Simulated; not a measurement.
## Dielectric response of TiO2 (110) films

Wanted: ε of rutile TiO2 (110) by finite fields on slabs, and the band edges against the vacuum where run.

Program: an electronic-structure code. Level of theory: plane-wave DFT, PBE, built-in PAW, in the first sound run; inputs show where later runs differ. Results are calculated unless marked as measured.

Experimental background.

For TiO2, rutile (literature experimental value), “Hydrogen related defects in titanium dioxide at the interface to palladium” (2021, arxiv:2112.05953) quotes earlier work: band gap 3.05 eV [Literature gap; measurement temperature and type of gap (optical or fundamental) not …].

Report form: the programs' logs are mostly left out.

### Step 1. The starting structure

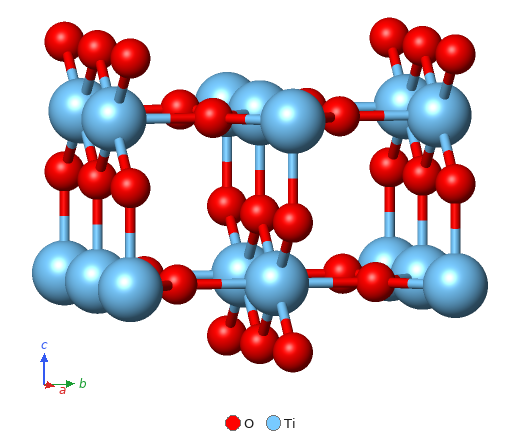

The cell as given, from the side, with the c axis up (oxygen red, titanium blue). 2×1×1 cells are drawn. Some periodic images of atoms are drawn too.

The cell holds 12 atoms: 8 O and 4 Ti. Cell: a = 2.959 Å, b = 6.497 Å, c = 23.782 Å, α = 90.0°, β = 90.0°, γ = 90.0°. It derives from TiO2 (rutile TiO2). Vacuum lies along c.

### Step 2. Relaxation, 12 atoms, units 2

The structure is relaxed first, because levels and dipoles at a surface follow the positions of the outer atoms.

Contents of input.yaml:

```yaml
crystal:
  lattice:
    - [2.959, 0.0, 0.0]
    - [0.0, 6.49689711, 0.0]
    - [0.0, 0.0, 23.7822384239]
  atoms:
    - { symbol: O, position: [0.0, 0.5, 0.3784336798] }
    - { symbol: Ti, position: [0.0, 0.0, 0.4317043145] }
    - { symbol: Ti, position: [0.5, 0.5, 0.4317043145] }
    - { symbol: O, position: [0.5, 0.805, 0.4317043145] }
    - { symbol: O, position: [0.5, 0.195, 0.4317043145] }
    - { symbol: O, position: [0.0, 0.5, 0.4849749492] }
    - { symbol: O, position: [0.0, 0.0, 0.5150250508] }
    - { symbol: Ti, position: [0.0, 0.5, 0.5682956855] }
    - { symbol: Ti, position: [0.5, 0.0, 0.5682956855] }
    - { symbol: O, position: [0.5, 0.305, 0.5682956855] }
    - { symbol: O, position: [0.5, 0.695, 0.5682956855] }
    - { symbol: O, position: [0.0, 0.0, 0.6215663202] }
kpoints:
  mp_grid: { grid: [10, 4, 1] }
hamiltonian:
  xc: pbe
scf:
  occupations: { method: fixed }
  convergence: { dr2_threshold: 1.0e-09 }
efield:
  axis: 3
  dipole_correction: true
  ramp_position: 0.97
  ramp_width: 0.06
relax:
  f_tol: 0.003
  max_steps: 100
output:
  eigenvalues: true
  write_potential: true
  write_density: true
  volumetric_format: npy
```

Command:

```sh
> dft run input.yaml --threads 4 --pin off --max-ram 8192MiB --backend cpu --events-out ev --progress --plain --runs-dir out
```

Elapsed: 2.1 min, on 4 threads of Arm Neoverse V1, shared host; peak memory 1.1 GiB.

The steps of the relaxation:

| step | energy less that of the first step (eV) | largest force component (eV/Å) |
| --- | --- | --- |
| 1 | 0.0000 | 4.1242 |
| 2 | -1.4984 | 3.1206 |
| 3 | -1.9995 | 3.7218 |
| 4 | -2.3487 | 0.7934 |
| 5 | -2.4017 | 0.2772 |
| 6 | -2.4089 | 0.0449 |
| 7 | -2.4091 | 0.0096 |
| 8 | -2.4091 | 0.0011 |

The run keeps the 4 symmetry operations that it works with, so distortions that break them were not tested.

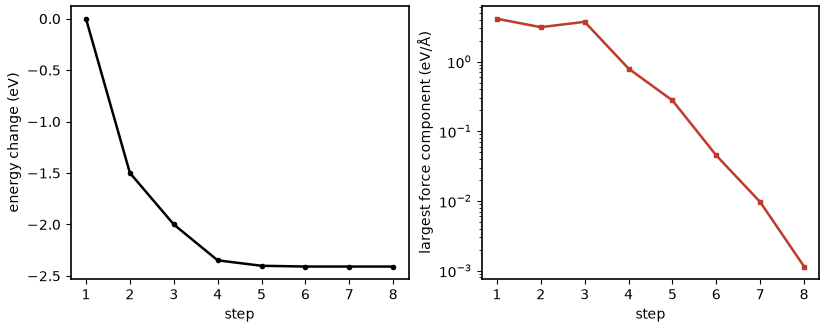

Energy and largest force along the relaxation.

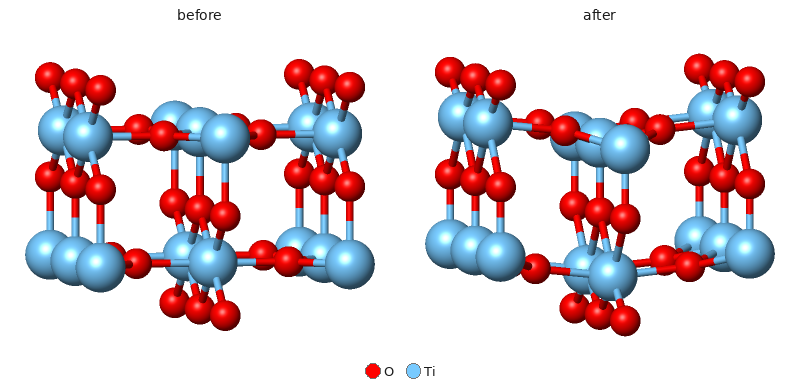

Before and after, at one scale.

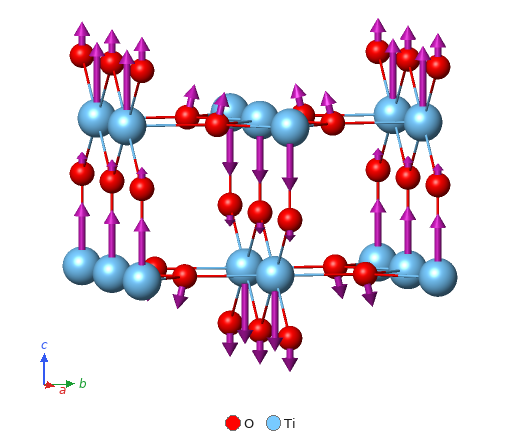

Displacements in the relaxation, exaggerated; the longest in the cell stands for 0.34 Å. 2×1×1 cells are drawn. Some periodic images of atoms are drawn too.

The atoms that moved most (Å):

| atom | dx | dy | dz | length |
| --- | --- | --- | --- | --- |
| Ti9 | 0.000 | 0.000 | 0.343 | 0.343 |
| Ti3 | 0.000 | 0.000 | -0.343 | 0.343 |
| Ti8 | 0.000 | 0.000 | -0.272 | 0.272 |
| Ti2 | 0.000 | 0.000 | 0.272 | 0.272 |
| O12 | 0.000 | 0.000 | 0.135 | 0.135 |
| O1 | 0.000 | 0.000 | -0.135 | 0.135 |
| O11 | 0.000 | -0.029 | 0.130 | 0.133 |
| O10 | 0.000 | 0.029 | 0.130 | 0.133 |

The relaxed structure:

```cif
data_structure
_symmetry_space_group_name_H-M 'P 1'
_symmetry_Int_Tables_number 1
_cell_length_a 2.9590
_cell_length_b 6.4969
_cell_length_c 23.7822
_cell_angle_alpha 90.000
_cell_angle_beta 90.000
_cell_angle_gamma 90.000
_cell_volume 457.20
loop_
_atom_site_label
_atom_site_type_symbol
_atom_site_fract_x
_atom_site_fract_y
_atom_site_fract_z
_atom_site_occupancy
O1 O 0.00000 0.50000 0.37274 1
Ti2 Ti 0.00000 0.00000 0.44316 1
Ti3 Ti 0.50000 0.50000 0.41729 1
O4 O 0.50000 0.80952 0.42626 1
O5 O 0.50000 0.19048 0.42626 1
O6 O 0.00000 0.50000 0.48218 1
O7 O 0.00000 0.00000 0.51782 1
Ti8 Ti 0.00000 0.50000 0.55684 1
Ti9 Ti 0.50000 0.00000 0.58271 1
O10 O 0.50000 0.30952 0.57374 1
O11 O 0.50000 0.69048 0.57374 1
O12 O 0.00000 0.00000 0.62726 1
```

This step gave:

* gap on the k-mesh: 2.381 eV
* dipole along the normal: 1.67e-7 e·Å
* ionisation energy, upper face: 7.472 eV
* electron affinity, upper face: 5.091 eV

Running mean over 3.248 Å of the planar mean; the ramp of the sawtooth is left out. Table of electron's electrostatic potential energy less the highest filled level by z:

| z (Å) | electron's electrostatic potential energy less the highest filled level (eV) |
| --- | --- |
| 3 | 7.47 |
| 4 | 7.47 |
| 5 | 7.47 |
| 6 | 7.46 |
| 7 | 7.05 |
| 8 | 4.78 |
| 9 | -0.642 |
| 10 | -3.36 |
| 11 | -3.65 |
| 12 | -3.18 |
| 13 | -3.63 |
| 14 | -3.01 |
| 15 | 0.469 |
| 16 | 5.47 |
| 17 | 7.27 |
| 18 | 7.47 |
| 19 | 7.47 |
| 20 | 7.47 |

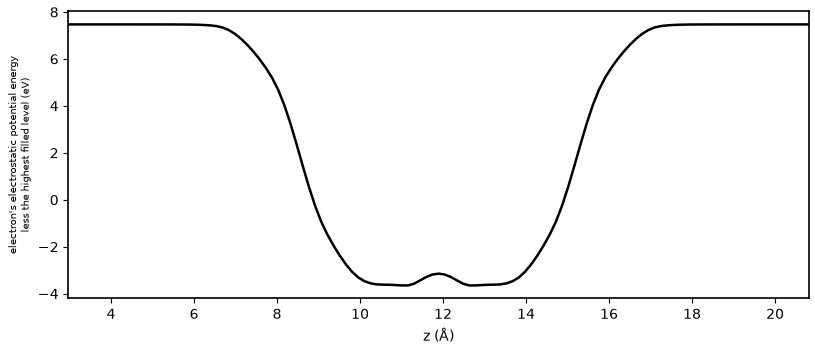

Electron's electrostatic potential energy less the highest filled level against z.

The relaxation took 8 steps and lowered the energy by 2.4 eV; the largest force on the free atoms ends at 0.0011 eV/Å.

The gap is 2.38 eV, with the valence edge 7.47 eV and the conduction edge 5.09 eV under the upper vacuum level.

### Step 3. Atoms held, 12 atoms, units 2, field 0.05 V/Å

A sawtooth potential applies the field, turning back in the middle of the vacuum. With the dipole correction the typed value is the field outside the slab. The induced dipole is small, so the SCF threshold is tight.

Contents of input.yaml:

```yaml
crystal:
  lattice:
    - [2.959, 0.0, 0.0]
    - [0.0, 6.49689711, 0.0]
    - [0.0, 0.0, 23.7822384239]
  atoms:
    - { symbol: O, position: [0.0, 0.5, 0.3727408984] }
    - { symbol: Ti, position: [0.0, 0.0, 0.4431610417] }
    - { symbol: Ti, position: [0.5, 0.5, 0.4172932713] }
    - { symbol: O, position: [0.5, 0.8095225836, 0.4262555685] }
    - { symbol: O, position: [0.5, 0.1904774164, 0.4262555685] }
    - { symbol: O, position: [0.0, 0.5, 0.4821837291] }
    - { symbol: O, position: [0.0, 0.0, 0.5178162659] }
    - { symbol: Ti, position: [0.0, 0.5, 0.5568389559] }
    - { symbol: Ti, position: [0.5, 0.0, 0.5827067336] }
    - { symbol: O, position: [0.5, 0.3095225923, 0.5737444318] }
    - { symbol: O, position: [0.5, 0.6904774077, 0.5737444318] }
    - { symbol: O, position: [0.0, 0.0, 0.6272591035] }
kpoints:
  mp_grid: { grid: [10, 4, 1] }
hamiltonian:
  xc: pbe
scf:
  occupations: { method: fixed }
  convergence: { dr2_threshold: 1.0e-10 }
efield:
  axis: 3
  dipole_correction: true
  ramp_position: 0.97
  ramp_width: 0.06
  amplitude: 0.05
output:
  write_potential: true
  write_density: true
  volumetric_format: npy
```

Elapsed: 22 s, on 4 threads; peak memory 1.1 GiB.

Numbers from this step:

```yaml
gap_on_the_k_mesh: 2.372 eV
dipole_along_the_normal: 0.03016 e·Å
```

The dipole is 0.0302 e·Å, and the gap on the mesh 2.372 eV.

### Step 4. Single point, 12 atoms, units 2, field -0.05 V/Å

input.yaml, as its differences from that of step 3:

```diff
@@ -30,3 +30,3 @@
   ramp_width: 0.06
-  amplitude: 0.05
+  amplitude: -0.05
 output:
```

Elapsed: 22 s, on 4 threads; peak memory 1.1 GiB; 87 s of CPU time.

The dipole is -0.0301 e·Å, and the gap on the mesh 2.372 eV.

### Step 5. Response with the atoms held, 12 atoms, units 2

This step: plane-wave DFT, PBE, built-in PAW; response to a field along the normal, atoms held.

The two fields give this film's response with the atoms held: the electronic part.

Numbers from this step:

```
equivalent conductor thickness p/(ε₀AE) : 5.677 Å
distance between the outer atoms        : 6.053 Å
thickness                               : 6.497 Å
```

Local field over the applied field, running mean. From the potentials at -0.05 and 0.05 V/Å; running mean over 3.248 Å, taken twice. Local field over applied field against z:

| z (Å) | local field over applied field |
| --- | --- |
| 4 | 0.998 |
| 5 | 0.994 |
| 6 | 0.962 |
| 7 | 0.866 |
| 8 | 0.696 |
| 9 | 0.484 |
| 10 | 0.300 |
| 11 | 0.191 |
| 12 | 0.159 |
| 13 | 0.208 |
| 14 | 0.334 |
| 15 | 0.530 |
| 16 | 0.738 |
| 17 | 0.893 |
| 18 | 0.973 |
| 19 | 0.997 |

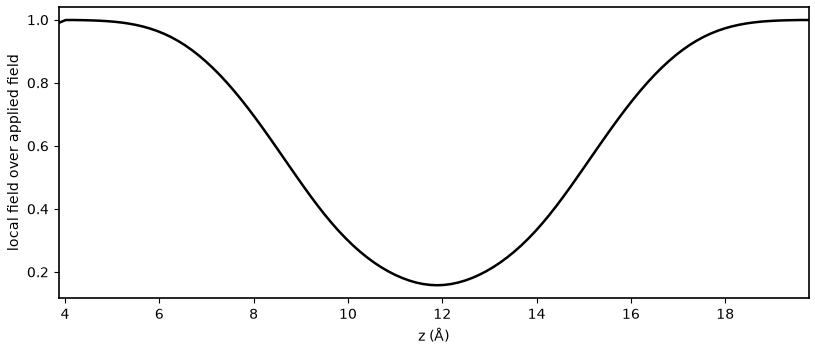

Local field over applied field, plotted against z.

The induced electron density oscillates, so the rows of the table below give means over windows of 1.26 Å about each position, cut where the curve ends. Its maxima inside the range that stand out by 2 % of the span (Å: e/Å³ per V/Å): 8.3: 0.00245, 9.1: 0.00251, 10.4: 1.9e-4, 11.6: 7.6e-4, 12.9: 2.3e-4, 13.8: 2.7e-4, 15.2: -0.00211. Its minima: 8.6: 0.00211, 10.0: -2.6e-4, 10.9: -2.3e-4, 12.2: -7.6e-4, 13.4: -1.8e-4, 14.7: -0.00251, 15.5: -0.00245.

Electrons, planar mean, per unit field. Induced electron density against z; means over each step:

| z (Å) | induced electron density (e/Å³ per V/Å) |
| --- | --- |
| 4.49 | 3.9e-7 |
| 5.75 | 1.4e-5 |
| 7.01 | 3.6e-4 |
| 8.27 | 0.00202 |
| 9.53 | 0.00130 |
| 10.79 | 7.6e-5 |
| 12.05 | -9.5e-5 |
| 13.31 | 5.0e-5 |
| 14.57 | -0.00190 |
| 15.83 | -0.00165 |
| 17.09 | -1.7e-4 |
| 18.35 | -5.8e-6 |
| 19.61 | -2.2e-7 |

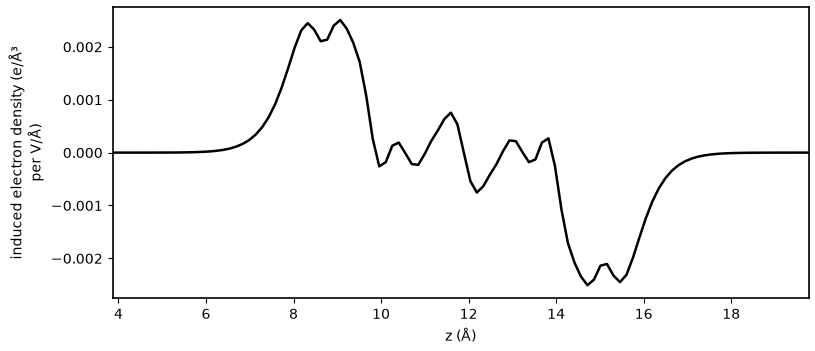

Induced electron density against z.

By hand: between -0.05 and 0.05 V/Å the dipole changes by 0.06031 e·Å, a slope of 0.6031 e·Å²/V. A perfect conductor of thickness t has p = ε₀AEt, so t = 180.95 × 0.6031 / 19.224 = 5.68 Å (e/ε₀ = 180.95 V·Å, A in Å²).

The induced dipole is that of a conductor 5.68 Å thick.

### Step 6. Field on, atoms free, 12 atoms, field 0.05 V/Å

This step: plane-wave DFT, PBE, built-in PAW.

Now the atoms may follow the field. A weak field makes forces of meV/Å to tens of meV/Å, so the force tolerance is set well below the usual one.

input.yaml, as its differences from that of step 4:

```diff
@@ -30,3 +30,6 @@
   ramp_width: 0.06
-  amplitude: -0.05
+  amplitude: 0.05
+relax:
+  f_tol: 0.0006
+  max_steps: 70
 output:
```

Run time: 49 s. Hardware: 4 threads; peak memory 1 GiB; 3.2 min of CPU time.

Hardly anything moved in the relaxation; the energy changed by under 0.2 meV an atom.

Numbers from this step:

```
gap on the k-mesh       : 2.379 eV
dipole along the normal : 0.03387 e·Å
```

The relaxation took 4 steps and lowered the energy by 9.3e-5 eV; the largest force on the free atoms ends at 2.3e-4 eV/Å.

The dipole is 0.0339 e·Å, and the gap on the mesh 2.379 eV.

### Step 7. Field on, atoms free, 12 atoms, field -0.05 V/Å

The opposite sign, again from the field-free geometry; the difference of the two cancels what relaxes without a field.

input.yaml, as its differences from that of step 6:

```diff
@@ -30,3 +30,3 @@
   ramp_width: 0.06
-  amplitude: 0.05
+  amplitude: -0.05
 relax:
```

The job ended after 49 s (4 threads; peak memory 1 GiB).

Hardly anything moved in the relaxation; the energy changed by under 0.2 meV an atom.

The relaxation took 4 steps and lowered the energy by 9.3e-5 eV; the largest force on the free atoms ends at 2.3e-4 eV/Å.

The dipole is -0.0339 e·Å, and the gap on the mesh 2.379 eV.

### Step 8. Response with the atoms relaxed, 12 atoms, units 2

This step: plane-wave DFT, PBE, built-in PAW; response to a field along the normal, atoms relaxed.

The two relaxed runs give the static response.

Numbers from this step:

```
equivalent conductor thickness p/(ε₀AE) : 6.377 Å
```

Local field over the applied field, running mean. From the potentials at -0.05 and 0.05 V/Å; running mean over 3.248 Å, taken twice. The local field over applied field by z:

| z (Å) | local field over applied field |
| --- | --- |
| 6 | 0.967 |
| 8 | 0.662 |
| 10 | 0.200 |
| 12 | 0.0596 |
| 14 | 0.237 |
| 16 | 0.714 |
| 18 | 0.976 |

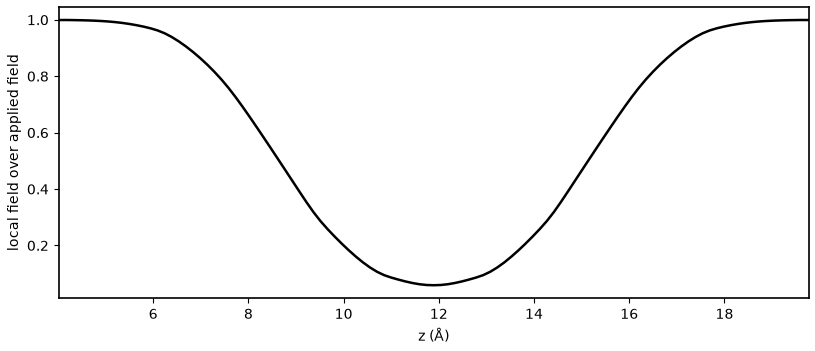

Local field over applied field against z.

The induced dipole is that of a conductor 6.38 Å thick.

### Step 9. Relaxation, 18 atoms, units 3

This step: plane-wave DFT, PBE, built-in PAW.

System of this step: TiO2 (110), 3 units. The cell holds 18 atoms: 12 O and 6 Ti. Its edges and angles: a = 2.959 Å, b = 6.497 Å, c = 27.031 Å, α = 90.0°, β = 90.0°, γ = 90.0°. It derives from TiO2 (rutile TiO2). Vacuum lies along c.

The next thickness, treated alike, so that differences show the interior and the faces cancel.

Contents of input.yaml:

```yaml
crystal:
  lattice:
    - [2.959, 0.0, 0.0]
    - [0.0, 6.49689711, 0.0]
    - [0.0, 0.0, 27.0306869767]
  atoms:
    - { symbol: O, position: [0.0, 0.5, 0.3329549119] }
    - { symbol: Ti, position: [0.0, 0.0, 0.3798236776] }
    - { symbol: Ti, position: [0.5, 0.5, 0.3798236776] }
    - { symbol: O, position: [0.5, 0.805, 0.3798236776] }
    - { symbol: O, position: [0.5, 0.195, 0.3798236776] }
    - { symbol: O, position: [0.0, 0.5, 0.4266924433] }
    - { symbol: O, position: [0.0, 0.0, 0.4531312343] }
    - { symbol: Ti, position: [0.0, 0.5, 0.5] }
    - { symbol: Ti, position: [0.5, 0.0, 0.5] }
    - { symbol: O, position: [0.5, 0.305, 0.5] }
    - { symbol: O, position: [0.5, 0.695, 0.5] }
    - { symbol: O, position: [0.0, 0.0, 0.5468687657] }
    - { symbol: O, position: [0.0, 0.5, 0.5733075567] }
    - { symbol: Ti, position: [0.0, 0.0, 0.6201763224] }
    - { symbol: Ti, position: [0.5, 0.5, 0.6201763224] }
    - { symbol: O, position: [0.5, 0.805, 0.6201763224] }
    - { symbol: O, position: [0.5, 0.195, 0.6201763224] }
    - { symbol: O, position: [0.0, 0.5, 0.6670450881] }
kpoints:
  mp_grid: { grid: [10, 4, 1] }
hamiltonian:
  xc: pbe
scf:
  occupations: { method: fixed }
  convergence: { dr2_threshold: 1.0e-09 }
efield:
  axis: 3
  dipole_correction: true
  ramp_position: 0.97
  ramp_width: 0.06
relax:
  f_tol: 0.003
  max_steps: 100
output:
  eigenvalues: true
  write_potential: true
  write_density: true
  volumetric_format: npy
  elf: true
```

The job ended after 4.4 min (4 threads; peak memory 1.6 GiB; 18 min of CPU time).

Relaxation path:

| step | energy less that of the first step (eV) | largest force component (eV/Å) |
| --- | --- | --- |
| 1 | 0.0000 | 3.5040 |
| 2 | -1.1117 | 2.3497 |
| 3 | -1.6268 | 0.6615 |
| 4 | -1.6580 | 0.3011 |
| 5 | -1.6578 | 0.3561 |
| 6 | -1.6679 | 0.0266 |
| 7 | -1.6680 | 0.0050 |
| 8 | -1.6680 | 0.0004 |

Relaxation step 5 was tried and not accepted.

Forces are held to the 4 operations that the run works with; a distortion that breaks them can't arise in this run.

The atoms that moved most (Å):

| atom | dx | dy | dz | length |
| --- | --- | --- | --- | --- |
| O16 | 0.000 | 0.061 | 0.213 | 0.222 |
| O17 | 0.000 | -0.061 | 0.213 | 0.222 |
| O4 | 0.000 | 0.061 | -0.213 | 0.222 |
| O5 | 0.000 | -0.061 | -0.213 | 0.222 |
| Ti3 | 0.000 | 0.000 | -0.174 | 0.174 |
| Ti15 | 0.000 | 0.000 | 0.174 | 0.174 |
| Ti14 | 0.000 | 0.000 | -0.102 | 0.102 |
| Ti2 | 0.000 | 0.000 | 0.102 | 0.102 |

The relaxation took 8 steps and lowered the energy by 1.7 eV; the largest force on the free atoms ends at 3.7e-4 eV/Å.

The gap is 1.40 eV, with the valence edge 7.41 eV and the conduction edge 6.01 eV under the upper vacuum level.

### Step 10. Atoms held, 18 atoms, units 3, field 0.05 V/Å

Contents of input.yaml:

```yaml
crystal:
  lattice:
    - [2.959, 0.0, 0.0]
    - [0.0, 6.49689711, 0.0]
    - [0.0, 0.0, 27.0306869767]
  atoms:
    - { symbol: O, position: [0.0, 0.5, 0.3332285705] }
    - { symbol: Ti, position: [0.0, 0.0, 0.3835862178] }
    - { symbol: Ti, position: [0.5, 0.5, 0.373404117] }
    - { symbol: O, position: [0.5, 0.8143936791, 0.3719453672] }
    - { symbol: O, position: [0.5, 0.1856063209, 0.3719453672] }
    - { symbol: O, position: [0.0, 0.5, 0.4279753592] }
    - { symbol: O, position: [0.0, 0.0, 0.4519549005] }
    - { symbol: Ti, position: [0.0, 0.5, 0.5000000001] }
    - { symbol: Ti, position: [0.5, 0.0, 0.4999999999] }
    - { symbol: O, position: [0.5, 0.2954536745, 0.5000000006] }
    - { symbol: O, position: [0.5, 0.7045463255, 0.5000000006] }
    - { symbol: O, position: [0.0, 0.0, 0.548045099] }
    - { symbol: O, position: [0.0, 0.5, 0.5720246407] }
    - { symbol: Ti, position: [0.0, 0.0, 0.616413782] }
    - { symbol: Ti, position: [0.5, 0.5, 0.6265958825] }
    - { symbol: O, position: [0.5, 0.814393679, 0.628054633] }
    - { symbol: O, position: [0.5, 0.185606321, 0.628054633] }
    - { symbol: O, position: [0.0, 0.5, 0.6667714291] }
kpoints:
  mp_grid: { grid: [10, 4, 1] }
hamiltonian:
  xc: pbe
scf:
  occupations: { method: fixed }
  convergence: { dr2_threshold: 1.0e-10 }
efield:
  axis: 3
  dipole_correction: true
  ramp_position: 0.97
  ramp_width: 0.06
  amplitude: 0.05
output:
  write_potential: true
  write_density: true
  volumetric_format: npy
```

Run time: 50 s. Hardware: 4 threads; peak memory 1.7 GiB.

The dipole is 0.0452 e·Å, and the gap on the mesh 1.400 eV.

### Step 11. Single point, 18 atoms, units 3, field -0.05 V/Å

input.yaml, as its differences from that of step 10:

```diff
@@ -36,3 +36,3 @@
   ramp_width: 0.06
-  amplitude: 0.05
+  amplitude: -0.05
 output:
```

It took 50 s on 4 threads; peak memory 1.7 GiB; 3.3 min of CPU time.

The dipole is -0.0452 e·Å, and the gap on the mesh 1.400 eV.

(Continued in part 2 of 3.)

[Logs are printed without paths, hosts, clocks, repeated set-up lines and the standing remarks that a program may print on its own settings, such as how far it seeks lower states.]

[Hosts, paths, dates, database ids (printed as entryN), source tags and the programs' standing remarks are cut or masked in the printed files.]

[Maps of the electrostatic potential energy from the program leave out the sawtooth potential of an applied field or a dipole correction, so their vacuum need not be flat; planar profiles and work functions include it.]
